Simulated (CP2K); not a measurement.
**C3H6O (SMILES C1COC1) at PBE/TZV2P-MOLOPT-PBE-GTH (core potential)**

Aim: a single-point energy of C3H6O. 

The results are computed with CP2K 2026.2.

2 further runs of the same task are left out: 2 set aside as unsound or not needed.

**What was measured.**

From NIST CCCBDB, for the gas: dipole moment 1.94 D.

The runs below are set against these values where they give the same quantity.

## (1) The structure to begin with

C3H6O: 10 atoms, total charge 0, spin state singlet. As SMILES, `C1COC1`. Geometry: relaxed at PBE0-D4/def2-TZVP.

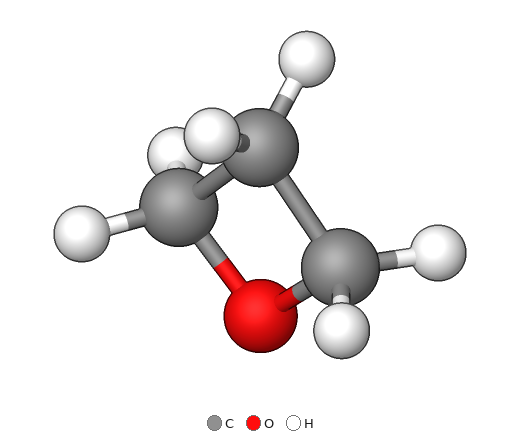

Viewed from a chosen angle; carbon grey, oxygen red, hydrogen white.

## (2) The energy at PBE/TZV2P-MOLOPT-PBE-GTH (core potential)

File gas.inp:

```
&global
  project_name gas
  run_type ENERGY
  print_level MEDIUM
&end global

&force_eval
  method QS
  &dft
    basis_set_file_name BASIS_MOLOPT_UZH
    potential_file_name POTENTIAL_UZH
    &qs
      method GPW
      eps_default 1.0E-10
    &end qs
    &mgrid
      cutoff 400
      rel_cutoff 50
      ngrids 4
    &end mgrid
    &poisson
      periodic NONE
      poisson_solver MULTIPOLE
    &end poisson
    # SCF settings
    &scf
      scf_guess ATOMIC
      eps_scf 1.0E-06
      max_scf 100
      added_mos 5
      &diagonalization
        algorithm STANDARD
      &end diagonalization
      &mixing
        method PULAY_MIXING
        alpha 0.4
        nbuffer 8
      &end mixing
    &end scf
    &xc
      &xc_functional PBE
      &end xc_functional
    &end xc
    # extra output
    &print
      &moments
        periodic F
        reference COM
        max_moment 1
      &end moments
      &mo ON
        energies T
        occupation_numbers T
        ndigits 6
        &each
          qs_scf 0
        &end each
        add_last NUMERIC
      &end mo
      &hirshfeld OFF
      &end hirshfeld
    &end print
  &end dft
  # structure
  &subsys
    # box in angstrom
    &cell
      abc 9.6 9.6 9
      periodic NONE
    &end cell
    &coord
      C      4.039830     5.589130     4.445470
      C      4.219580     4.074290     4.581930
      O      5.647240     4.199410     4.630490
      C      5.568990     5.627150     4.522480
      H      3.613770     5.923210     3.500540
      H      3.517100     6.074880     5.268110
      H      3.819830     3.630050     5.499460
      H      3.893180     3.475790     3.725320
      H      5.987190     6.124210     5.403970
      H      6.082900     5.995680     3.628830
    &end coord
    &kind C
      basis_set TZV2P-MOLOPT-PBE-GTH-q4
      potential GTH-PBE-q4
    &end kind
    &kind O
      basis_set TZV2P-MOLOPT-PBE-GTH-q6
      potential GTH-PBE-q6
    &end kind
    &kind H
      basis_set TZV2P-MOLOPT-PBE-GTH-q1
      potential GTH-PBE-q1
    &end kind
  &end subsys
&end force_eval
```

On the command line:

```
$ OMP_NUM_THREADS=1 cp2k.psmp -i gas.inp -o gas.out
```

The program printed:

```text
CP2K| version string:                                       CP2K version 2026.2
 CP2K| Input file name                                                   gas.inp

 GLOBAL| Basis set file name                                    BASIS_MOLOPT_UZH
 GLOBAL| Potential file name                                       POTENTIAL_UZH
 GLOBAL| Coordinate file name                                      __STD_INPUT__
 GLOBAL| Method name                                                        CP2K
 GLOBAL| Project name                                                        gas
 GLOBAL| Run type                                                         ENERGY
 GLOBAL| FFT library                                                       FFTW3
 GLOBAL| Diagonalization library                                       ScaLAPACK
 GLOBAL| Global print level                                               MEDIUM
 GLOBAL| Total number of message passing processes                             1
 GLOBAL| Number of threads for this process                                    1
 GLOBAL| CPU model name                                                  UNKNOWN

 CELL| Volume [angstrom^3]:                                           829.440000
 CELL| Vector a [angstrom]:       9.600     0.000     0.000   |a| =     9.600000
 CELL| Vector b [angstrom]:       0.000     9.600     0.000   |b| =     9.600000
 CELL| Vector c [angstrom]:       0.000     0.000     9.000   |c| =     9.000000
 CELL| Angle (b,c), alpha [degree]:                                    90.000000
 CELL| Angle (a,c), beta  [degree]:                                    90.000000
 CELL| Angle (a,b), gamma [degree]:                                    90.000000
 CELL| Numerically orthorhombic:                                             YES
 CELL| Periodicity                                                          NONE

 GENERATE|  Preliminary Number of Bonds generated:                             0
 GENERATE|  Achieved consistency in connectivity generation.

 PW_GRID| Information for grid number                                          1
 PW_GRID| Cutoff [a.u.]                                                     34.5
 PW_GRID| spherical cutoff:                                                   NO
 PW_GRID|   Bounds   1              0      49                Points:          50
 PW_GRID|   Bounds   2              0      49                Points:          50
 PW_GRID|   Bounds   3              0      49                Points:          50
 PW_GRID| Volume element (a.u.^3)  0.4478E-01     Volume (a.u.^3)      5597.3386
 PW_GRID| Grid span                                                    HALFSPACE

 DFT| Spin restricted Kohn-Sham (RKS) calculation                            RKS
 DFT| Multiplicity                                                             1
 DFT| Number of spin states                                                    1
 DFT| Charge                                                                   0
 DFT| Self-interaction correction (SIC)                                       NO
 DFT| Cutoffs: density                                              1.000000E-10
 DFT|          gradient                                             1.000000E-10
 DFT|          tau                                                  1.000000E-10
 DFT|          cutoff_smoothing_range                               0.000000E+00
 DFT| XC density smoothing                                                  NONE
 DFT| XC derivatives                                                          PW

 FUNCTIONAL| PBE:

 QS| Method:                                                                 GPW
 QS| Density plane wave grid type                        NON-SPHERICAL FULLSPACE
 QS| Number of grid levels:                                                    4
 QS| Density cutoff [a.u.]:                                                200.0
 QS| Multi grid cutoff [a.u.]: 1) grid level                               200.0
 QS|                           2) grid level                                66.7
 QS|                           3) grid level                                22.2
 QS|                           4) grid level                                 7.4
 QS| Grid level progression factor:                                          3.0
 QS| Relative density cutoff [a.u.]:                                        25.0
 QS| Interaction thresholds: eps_pgf_orb:                                1.0E-05
 QS|                         eps_filter_matrix:                          0.0E+00
 QS|                         eps_core_charge:                            1.0E-12
 QS|                         eps_rho_gspace:                             1.0E-10
 QS|                         eps_rho_rspace:                             1.0E-10
 QS|                         eps_gvg_rspace:                             1.0E-05
 QS|                         eps_ppl:                                    1.0E-02
 QS|                         eps_ppnl:                                   1.0E-07

 ATOMIC KIND INFORMATION

  1. Atomic kind: C                                     Number of atoms:       3

     Orbital Basis Set                                   TZV2P-MOLOPT-PBE-GTH-q4

       Number of orbital shell sets:                                           1
       Number of orbital shells:                                               9
       Number of primitive Cartesian functions:                                5
[... 129 lines left out ...]
  Step     Update method      Time    Convergence         Total energy    Change
[... 1 line left out ...]
  Decoupling Energy:                                              -0.0000024488
[... 1 line left out ...]
  Decoupling Energy:                                               0.0000156434
[... 1 line left out ...]
  Decoupling Energy:                                               0.0000907964
[... 1 line left out ...]
  Decoupling Energy:                                               0.0001316376
[... 1 line left out ...]
  Decoupling Energy:                                               0.0001407121
[... 1 line left out ...]
  Decoupling Energy:                                               0.0001537884
[... 1 line left out ...]
  Decoupling Energy:                                               0.0001644390
[... 1 line left out ...]
  Decoupling Energy:                                               0.0001697428
[... 1 line left out ...]
  Decoupling Energy:                                               0.0001747536
[... 1 line left out ...]
  Decoupling Energy:                                               0.0001765641
[... 1 line left out ...]
  Decoupling Energy:                                               0.0001769737
[... 1 line left out ...]
  Decoupling Energy:                                               0.0001771741
[... 1 line left out ...]
  Decoupling Energy:                                               0.0001771789
[... 1 line left out ...]
  Decoupling Energy:                                               0.0001771893
[... 1 line left out ...]
  Decoupling Energy:                                               0.0001771886
[... 1 line left out ...]
  Decoupling Energy:                                               0.0001771893
[... 1 line left out ...]
  Decoupling Energy:                                               0.0001771889
[... 1 line left out ...]
  Decoupling Energy:                                               0.0001771888
[... 2 lines left out ...]
  *** SCF run converged in    18 steps ***

  Electronic density on regular grids:        -24.0000000004       -0.0000000004
  Core density on regular grids:               23.9999999985       -0.0000000015
  Total charge density on r-space grids:       -0.0000000019
  Total charge density g-space grids:          -0.0000000019

  Overlap energy of the core charge distribution:               0.00000180597493
  Self energy of the core charge distribution:                -89.97463629109615
  Core Hamiltonian energy:                                     27.53239860559464
  Hartree energy:                                              36.76421845987976
  Exchange-correlation energy:                                -10.93211216972943

  Total energy:                                               -36.61012958937624

 MO| EIGENVALUES AND OCCUPATION NUMBERS
 MO|
 MO|  Index      Eigenvalue [a.u.]        Eigenvalue [eV]             Occupation
 MO|      1              -0.961206             -26.155754               2.000000
 MO|      2              -0.676346             -18.404311               2.000000
 MO|      3              -0.627201             -17.066997               2.000000
[... 13 lines of this table left out ...]
 MO|     17               0.108762               2.959572               0.000000
 MO| Sum:                                                              24.000000
 MO| E(Fermi):           -0.203007 a.u.         -5.524105 eV
 MO| Band gap:            0.230357 a.u.          6.268342 eV

 !-----------------------------------------------------------------------------!
                     Mulliken Population Analysis

 #  Atom  Element  Kind  Atomic population                           Net charge
       1     C        1          3.770714                              0.229286
       2     C        1          3.615107                              0.384893
       3     O        2          6.643686                             -0.643686
[... 6 lines of this table left out ...]
      10     H        3          1.047146                             -0.047146
 # Total charge                             24.000000                  0.000000

 !-----------------------------------------------------------------------------!

 ELECTRIC/MAGNETIC MOMENTS
  Reference Point [Bohr]              9.22650590      9.18555290      8.59205028
  Charges
    Electronic=    -24.00000000    Core=    24.00000000    Total=     0.00000000
  Dipoles are based on the traditional operator.
  Dipole moment [Debye]
    X= -0.1400814E+01 Y=  0.1209538E+01 Z= -0.1515488E+00  Total=      1.8569407

 ENERGY| Total FORCE_EVAL ( QS ) energy [hartree]            -36.610129589376243

 MEMORY| Estimated peak process memory [MiB]                                1232

 -------------------------------------------------------------------------------
 ----                             MULTIGRID INFO                            ----
 -------------------------------------------------------------------------------
 count for grid        1:          31773          cutoff [a.u.]          200.00
 count for grid        2:          15978          cutoff [a.u.]           66.67
 count for grid        3:           8436          cutoff [a.u.]           22.22
 count for grid        4:           3135          cutoff [a.u.]            7.41
 total gridlevel count  :          59322

 -------------------------------------------------------------------------------
 -                                                                             -
 -                                T I M I N G                                  -
 -                                                                             -
 -------------------------------------------------------------------------------
 SUBROUTINE                       CALLS  ASD         SELF TIME        TOTAL TIME
                                MAXIMUM       AVERAGE  MAXIMUM  AVERAGE  MAXIMUM
 CP2K                                 1  1.0    0.091    0.091   20.757   20.757
 qs_energies                          1  2.0    0.000    0.000   20.267   20.267
 scf_env_do_scf                       1  3.0    0.000    0.000   19.862   19.862
 scf_env_do_scf_inner_loop           18  4.0    0.001    0.001   19.862   19.862
 qs_ks_update_qs_env                 18  5.0    0.000    0.000   15.327   15.327
 rebuild_ks_matrix                   18  6.0    0.000    0.000   15.325   15.325
 qs_ks_build_kohn_sham_matrix        18  7.0    0.002    0.002   15.325   15.325
 qs_vxc_create                       18  8.0    0.000    0.000   11.165   11.165
 xc_vxc_pw_create                    18  9.0    0.154    0.154   11.165   11.165
 fft_wrap_pw1pw2                    329 10.1    0.004    0.004    8.680    8.680
 fft_wrap_pw1pw2_200                218 11.4    0.069    0.069    8.411    8.411
 xc_rho_set_and_dset_create          18 10.0    0.099    0.099    7.412    7.412
 fft3d_s                            330 12.0    5.426    5.426    5.434    5.434
 xc_functional_eval                  18 11.0    0.000    0.000    5.270    5.270
 pbe_lda_eval                        18 12.0    5.270    5.270    5.270    5.270
 -------------------------------------------------------------------------------

 -------------------------------------------------------------------------------
```

It took 21 s on 1 thread of Arm Neoverse V2, shared host; peak memory 1.2 GiB.

## (3) Results

Level: PBE/TZV2P-MOLOPT-PBE-GTH (core potential).

| quantity | value |
| --- | --- |
| total energy | -36.61013 Eh |
| dipole moment | 1.86 D |
| HOMO energy | -5.52 eV |
| LUMO energy | 0.74 eV |
| HOMO–LUMO gap | 6.27 eV |

In words: Experiment gives 1.94 D for the dipole moment (NIST CCCBDB), so the computed value is 0.08 D (4 %) too low.
